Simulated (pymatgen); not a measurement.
# EuGa₂Se₄ seen with X-rays and with neutrons

EuGa₂Se₄ in the orthorhombic space group Cccm; a = 6.298 Å, b = 10.845 Å and c = 10.903 Å (computed by DFT). The two patterns below are simulations from the same structure, for Cu Kα radiation (1.5418 Å) and neutrons of 1 Å (without magnetic scattering). The axis Q = 4π sin θ/λ doesn’t depend on the wavelength, so lines of the same planes stand at the same place.

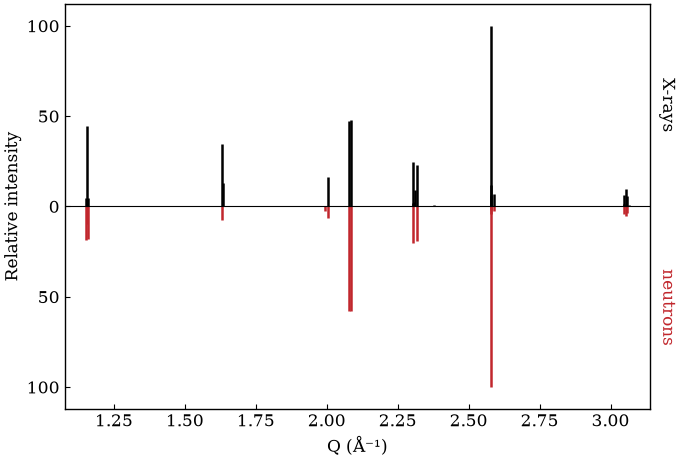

(222), at d = 2.436 Å, is the strongest line with both in the range shown. (110) goes from 45 % with X-rays to 10 % with neutrons. X-rays scatter from electrons, so Eu with 63 of them outweighs Ga with 31, and the atoms' scattering falls off towards high Q. Neutrons scatter from nuclei, without such a fall-off, and with scattering lengths that have nothing to do with the number of electrons: 7.2 fm for Eu, 8.0 fm for Se and 7.3 fm for Ga. The X-ray pattern was computed with B factors of 0.4 to 0.8 Å², the neutron pattern with the atoms at rest. Both patterns are scaled to their strongest line in the range shown; lines under about 2 % are missing. Whether EuGa₂Se₄ takes this structure at room conditions isn't tested here.

What the underlying runs cost (pymatgen, EuGa2Se4), all on 1 thread of Arm Neoverse V1, shared host:

| run | wall time |
| --- | --- |
| X-ray powder pattern | 1.5 s |
| neutron powder pattern | 1.5 s |
